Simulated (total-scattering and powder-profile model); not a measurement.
# From a cluster to a crystal: scattering by TiP

TiP in the hexagonal space group P6₃/mmc, with a = 3.513 Å and c = 11.750 Å. The scattering of X-rays by spheres cut from this crystal, 1.2, 2 and 2.4 nm across, was summed over all pairs of atoms (Debye's formula). The particles keep the crystal's positions; real surfaces would relax.

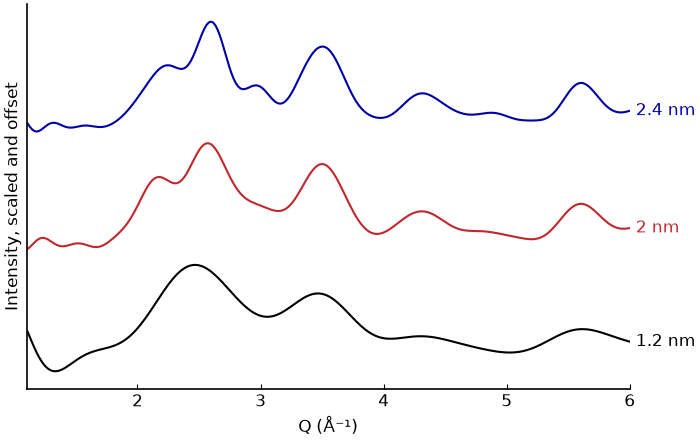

The strongest peak of the largest particle stands at 2.60 Å⁻¹. Its width at half height, counted from the valleys beside it, shrinks from 0.31 Å⁻¹ at 2 nm to 0.23 Å⁻¹ at 2.4 nm. A sphere of diameter D gives peaks about 7/D wide, 0.29 Å⁻¹ for 2.4 nm. The smallest particle has only 57 atoms, the largest 457. With so few, the lines of the crystal become broad humps. Cut out around one atom, the smallest sphere doesn't have the crystal's composition either: it holds 20 Ti and 37 P atoms.

Values given without a source come from calculations.

Measured cost of a run of the study that this comes from (pymatgen, X-ray powder pattern, TiP): 1.3 s on 1 thread of Arm Neoverse V2, shared host.
